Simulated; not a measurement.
# BeBH (singlet): one geometry, many settings at distance B1–H3 = 4.108 Å

Aim: run BeBH (singlet) at one geometry under a spread of methods and options, and see what each costs and gives.

Method: the settings change from run to run; program: unnamed code, Gaussian basis.

19 further runs of the same task are left out: 14 that didn't finish, 5 set aside as unsound or not needed. Runs told in other sessions of the task aren't counted.

## 1. The geometry

The geometry derives from a PBE0/def2-TZVP stationary point (not a proven minimum). One bond is set to the value named and the two fragments are kept rigid.

3 atoms, charge 0, spin multiplicity 1.

Atoms are counted from 1 here; the program's logs count them from 0.

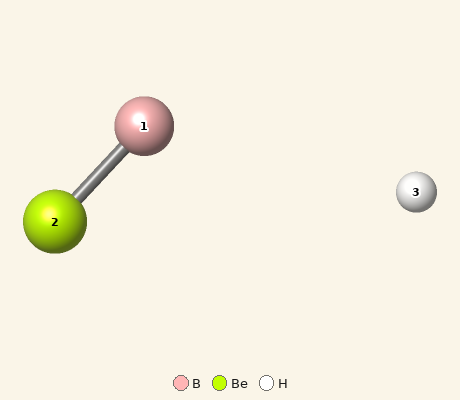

The geometry (boron pink, beryllium green, hydrogen white); atoms are numbered from 1 in the order of the file.

## 2. CASCI(4,5)/def2-mTZVP

Contents of in.yaml:

```yaml
crystal:
  periodic: [false, false, false]
  atoms:
    - {symbol: B, position_ang: [0.000000, -0.278831, 0.698205]}
    - {symbol: Be, position_ang: [0.000000, 0.002758, -1.197408]}
    - {symbol: H, position_ang: [0.000000, 2.966039, 3.217427]}
basis:
  gaussian: {orbitals: def2-mTZVP}
correlation: {active_space: {window: {electrons: 4, orbitals: 5}, fixed_orbitals: true, states: [{multiplicity: 1, weights: [1, 1]}]}}
```

Launch:

```bash
$ dft run in.yaml --threads 1 --pin off --events-out ev --progress --plain --max-ram 2393MiB
```

The program printed:

```text
Functional definition: HF
  name "HF"
  cite "Fock, Z. Phys. 61, 126 (1930) doi:10.1007/BF01340294"
  parent pbe
  exchange = exact_x
  correlation = 0
600 factors; integrals over basis functions are off by at most 2.0e-7 eV
mean field evaluation 1: about -1070.8519 eV, gradient 1.5e1 eV
mean field evaluation 2: about -1070.8512 eV, gradient 1.5e1 eV
mean field evaluation 4: about -1072.1562 eV, gradient 9.3e0 eV
mean field evaluation 8: about -1073.9005 eV, gradient 1.3e0 eV
mean field evaluation 16: about -1073.9137 eV, gradient 1.0e-6 eV
mean field evaluation 32: about -1062.8670 eV, gradient 8.8e0 eV
mean field evaluation 64: about -1073.5730 eV, gradient 5.8e0 eV
mean field -1073.91371299 eV, -39.4656010276 hartree, gradient 1.8e-6 eV, S^2 0.000000; 8 other end points of the search recorded, 0 dependent functions left out
reference -1073.91371299 eV, -39.4656010276 hartree; 5, 5 occupied and 28, 28 virtual orbitals, 600 factors
state -1076.99504117 eV, -39.5788377495 hartree
state -1076.87212398 eV, -39.5743206261 hartree
Total energy: -1076.93358257 eV, -39.5765791878 hartree
```

Run time: 0.33 s. Hardware: 1 thread of AMD EPYC 7B13, shared host.

From the report: 52 determinants; active occupations (of the averaged states) 1.76, 1.03, 0.51, 0.51, 0.19.

## 3. BCCD on RHF/cc-pVTZ

Contents of in.yaml:

```yaml
crystal:
  periodic: [false, false, false]
  atoms:
    - {symbol: B, position_ang: [0.000000, -0.278831, 0.698205]}
    - {symbol: Be, position_ang: [0.000000, 0.002758, -1.197408]}
    - {symbol: H, position_ang: [0.000000, 2.966039, 3.217427]}
basis:
  gaussian: {orbitals: cc-pVTZ, point_charges: [{charge: -0.50, position_ang: [4.075, -0.105, 0.726]}]}
magnetization: {spin_polarized: false}
correlation: {method: bccd, electrons: valence}
output: {forces: true}
```

The command is unchanged.

The program printed (excerpt; [...] marks lines left out):

```text
Functional definition: HF
  name "HF"
  cite "Fock, Z. Phys. 61, 126 (1930) doi:10.1007/BF01340294"
  parent pbe
[...]
424 factors; integrals over basis functions are off by at most 1.0e-3 eV
[...]
mean field -1074.22109267 eV, -39.4768970224 hartree, gradient 3.3e-6 eV, S^2 0.000000; 9 other end points of the search recorded, 0 dependent functions left out; unrestricted orbitals would lower it
[...]
unrestricted determinant -1078.89438997 eV, -39.6486375304 hartree, S^2 1.9175
1 core orbitals not correlated: weight in the atoms' cores, before any rotation towards them, 1.000 or more for the frozen orbitals, at most 0.000 for the correlated occupied ones
reference -1074.22109267 eV, -39.4768970224 hartree; 4, 4 occupied and 69, 69 virtual orbitals, 424 factors
second order -4.72827081 eV of doubles, -0.00000000 eV of singles
cycle   1  -4.74652621 eV  change    -1.2e0 eV  update   2.1e-1
[...]
cycle  95  -6.80883059 eV  change   -2.0e-7 eV  update   1.8e-7
WARN: the results are in doubt because among natural orbitals full CI differs from the method by +0.104 eV
[...]
Total energy: -1081.02992326 eV, -39.7271169313 hartree
Atom 0 at     0.000000    -0.278831     0.698205 Å, force    -0.013900     0.016429     0.220971 eV/Å
Atom 1 at     0.000000     0.002758    -1.197408 Å, force     0.070760     0.036790    -0.136600 eV/Å
Atom 2 at     0.000000     2.966039     3.217427 Å, force    -0.001467    -0.054577    -0.050170 eV/Å
Dipole moment:     0.134267     0.008375    -0.165172 e Å
In doubt: among natural orbitals full CI differs from the method by +0.104 eV
```

Run time: 13 s. Hardware: 1 thread of AMD EPYC 7B13, shared host.

From the report: correlation -6.8088 eV; largest double amplitude 0.77. Mind the lines of doubt at the end of the log.

## 4. CASCI(6,5)/cc-pVDZ

Contents of in.yaml:

```yaml
crystal:
  periodic: [false, false, false]
  atoms:
    - {symbol: B, position_ang: [0.000000, -0.278831, 0.698205]}
    - {symbol: Be, position_ang: [0.000000, 0.002758, -1.197408]}
    - {symbol: H, position_ang: [0.000000, 2.966039, 3.217427]}
basis:
  gaussian: {orbitals: cc-pVDZ}
correlation: {active_space: {window: {electrons: 6, orbitals: 5}, fixed_orbitals: true, states: [{multiplicity: 1, weights: [1, 0.5]}, {multiplicity: 3, weights: [1]}]}}
```

The command is unchanged.

The program printed:

```text
Functional definition: HF
  name "HF"
  cite "Fock, Z. Phys. 61, 126 (1930) doi:10.1007/BF01340294"
  parent pbe
  exchange = exact_x
  correlation = 0
565 factors; integrals over basis functions are off by at most 1.9e-7 eV
mean field evaluation 1: about -1070.3622 eV, gradient 1.5e1 eV
mean field evaluation 2: about -1070.3668 eV, gradient 1.5e1 eV
mean field evaluation 4: about -1071.7023 eV, gradient 9.5e0 eV
mean field evaluation 8: about -1073.6918 eV, gradient 1.9e0 eV
mean field evaluation 16: about -1073.7187 eV, gradient 6.0e-5 eV
mean field evaluation 32: about -1073.7187 eV, gradient 1.6e-2 eV
mean field -1073.71868617 eV, -39.4584339243 hartree, gradient 1.5e-6 eV, S^2 0.000000; 3 other end points of the search recorded, 0 dependent functions left out
reference -1073.71868617 eV, -39.4584339243 hartree; 5, 5 occupied and 28, 28 virtual orbitals, 565 factors
state -1077.31545436 eV, -39.5906127171 hartree
state -1077.07693979 eV, -39.5818474683 hartree
state -1077.30443036 eV, -39.5902075927 hartree
Total energy: -1077.26334185 eV, -39.5886976176 hartree
```

It took 0.24 s on 1 thread of AMD EPYC 7B13, shared host.

From the report: 100 determinants; active occupations (of the averaged states) 2.00, 1.76, 1.03, 0.78, 0.43.

## 5. CCSD/def2-SVP

Contents of in.yaml:

```yaml
crystal:
  periodic: [false, false, false]
  atoms:
    - {symbol: B, position_ang: [0.000000, -0.278831, 0.698205]}
    - {symbol: Be, position_ang: [0.000000, 0.002758, -1.197408]}
    - {symbol: H, position_ang: [0.000000, 2.966039, 3.217427]}
basis:
  gaussian: {orbitals: def2-SVP}
magnetization: {spin_polarized: true, initial_magnetization: 0}
hamiltonian: {xc: {name: r2SCAN}}
correlation: {method: ccsd, electrons: outside_noble_gas}
accuracy: high
output: {forces: true}
```

Launched as before.

The program printed (excerpt; [...] marks lines left out):

```text
Functional definition: r2SCAN
  name "r2SCAN"
  cite "Furness, Kaplan, Ning, Perdew & Sun, J. Phys. Chem. Lett. 11, 8208 (2020) doi:10.1021/acs.jpclett.0c02405"
  cite "Furness, Kaplan, Ning, Perdew & Sun, J. Phys. Chem. Lett. 11, 9248 (2020) doi:10.1021/acs.jpclett.0c03077"
  parent r2scan
[...]
578 factors; integrals over basis functions are off by at most 4.7e-9 eV
[...]
mean field -1082.87892845 eV, -39.7950666187 hartree, gradient 1.5e-8 eV, S^2 1.725581; 11 other end points of the search recorded, 0 dependent functions left out
2 core orbitals not correlated: weight in the atoms' cores, before any rotation towards them, 1.000 or more for the frozen orbitals, at most 0.000 for the correlated occupied ones
reference -1077.20461155 eV, -39.5865393191 hartree; 3, 3 occupied and 23, 23 virtual orbitals, 578 factors
second order -1.52698868 eV of doubles, -0.11808595 eV of singles
cycle   1  -1.97911170 eV  change   -3.3e-1 eV  update   6.2e-2
[...]
cycle  53  -2.25479336 eV  change   7.5e-11 eV  update  5.9e-10
WARN: the results are in doubt because among natural orbitals full CI differs from the method by -0.092 eV
[...]
Total energy: -1079.45940491 eV, -39.6694014466 hartree
Atom 0 at     0.000000    -0.278831     0.698205 Å, force     0.000000    -0.019782     0.168132 eV/Å
Atom 1 at     0.000000     0.002758    -1.197408 Å, force     0.000000     0.026098    -0.162045 eV/Å
Atom 2 at     0.000000     2.966039     3.217427 Å, force    -0.000000    -0.006316    -0.006087 eV/Å
Dipole moment:     0.000000     0.023057    -0.185868 e Å
In doubt: among natural orbitals full CI differs from the method by -0.092 eV
```

Run time: 25 s. Hardware: 1 thread of AMD EPYC 7B13, shared host.

From the report: ⟨S²⟩ of the determinant 1.726 (pure singlet: 0.00); correlation -2.2548 eV; T1 0.035; largest double amplitude 0.18. The determinant of CCSD (⟨S²⟩ 1.73) is far from a pure spin state, so its energy mixes those of several spin states; that is harmless only where they are near-degenerate. The orbitals are Kohn-Sham ones, so correlation energy and T1 don't compare with those on Hartree-Fock orbitals. The program marks this result as in doubt; its last lines say why.

## 6. CCSDT(Q) on UHF/cc-pVDZ

Contents of in.yaml:

```yaml
crystal:
  periodic: [false, false, false]
  atoms:
    - {symbol: B, position_ang: [0.000000, -0.278831, 0.698205]}
    - {symbol: Be, position_ang: [0.000000, 0.002758, -1.197408]}
    - {symbol: H, position_ang: [0.000000, 2.966039, 3.217427]}
basis:
  gaussian: {orbitals: cc-pVDZ}
magnetization: {spin_polarized: true, initial_magnetization: 0}
correlation: {method: ccsdt_q, electrons: valence}
output: {forces: true}
```

Launched as before.

The program printed (excerpt; [...] marks lines left out):

```text
Functional definition: HF
  name "HF"
  cite "Fock, Z. Phys. 61, 126 (1930) doi:10.1007/BF01340294"
  parent pbe
[...]
565 factors; integrals over basis functions are off by at most 1.9e-7 eV
[...]
mean field -1078.68022354 eV, -39.6407670595 hartree, gradient 5.8e-11 eV, S^2 1.910813; 35 other end points of the search recorded, 0 dependent functions left out
determinant -1078.68022354 eV, -39.6407670595 hartree, with singles and doubles -1080.87343859 eV, -39.7213662260 hartree
determinant -1078.67822912 eV, -39.6406937656 hartree, with singles and doubles -1080.87088436 eV, -39.7212723595 hartree
determinant -1078.42318999 eV, -39.6313212507 hartree, with singles and doubles -1080.65425208 eV, -39.7133112703 hartree
determinant -1078.41556547 eV, -39.6310410547 hartree, with singles and doubles -1080.64828964 eV, -39.7130921545 hartree
[...]
1 core orbitals not correlated: weight in the atoms' cores, before any rotation towards them, 1.000 or more for the frozen orbitals, at most 0.000 for the correlated occupied ones
reference -1077.32745254 eV, -39.5910536419 hartree; 4, 4 occupied and 28, 28 virtual orbitals, 565 factors
second order -2.54681926 eV of doubles, -0.00000000 eV of singles
cycle   1  -3.09593420 eV  change   -5.5e-1 eV  update   1.2e-1
[...]
cycle  11  -3.86222302 eV  change    1.1e-7 eV  update   8.9e-7
perturbative correction -0.01629384 eV, -0.0005987877 hartree
[...]
Total energy: -1081.20596939 eV, -39.7335865075 hartree
Atom 0 at     0.000000    -0.278831     0.698205 Å, force    -0.000000    -0.051387     0.347176 eV/Å
Atom 1 at     0.000000     0.002758    -1.197408 Å, force    -0.000000     0.052027    -0.346342 eV/Å
Atom 2 at     0.000000     2.966039     3.217427 Å, force    -0.000000    -0.000639    -0.000834 eV/Å
Dipole moment:     0.000000     0.026423    -0.173844 e Å
```

Run time: 88 s. Hardware: 1 thread of AMD EPYC 7B13, shared host; peak memory 0.67 GiB.

From the report: ⟨S²⟩ of the determinant 1.009 (pure singlet: 0.00); correlation -3.8785 eV; T1 0.043; largest double amplitude 0.35. The determinant of CCSDT(Q) (⟨S²⟩ 1.01) is far from a pure spin state, so its energy mixes those of several spin states; high orders of coupled cluster remove much of that, low ones don't.

## 7. The runs in one table

 † marks a result that the program doubts.

```tsv
level	correlated	functions	energy (eV)	time
CASCI(4,5)/def2-mTZVP (mean of several states)		33	-1076.9336	0.33 s
BCCD on RHF/cc-pVTZ (beside a point charge) †	valence	74	-1081.0299	13 s
CASCI(6,5)/cc-pVDZ (mean of several states)		33	-1077.2633	0.24 s
CCSD/def2-SVP (on r2SCAN orbitals) †	outside noble gas	28	-1079.4594	25 s
CCSDT(Q) on UHF/cc-pVDZ	valence	33	-1081.2060	88 s
```

## 8. Outcome

| quantity | value |
| --- | --- |
| runs | 5 |
| quickest | CASCI(6,5)/cc-pVDZ (mean of several states), 0.24 s |
| slowest | CCSDT(Q) on UHF/cc-pVDZ, 88 s |

**Reading.** Total energies in different bases, with other cores or another treatment of relativity can't be set against each other. CCSDT(Q) on UHF/cc-pVDZ took 365 times as long as CASCI(6,5)/cc-pVDZ (mean of several states); the jobs differ in more than the method.
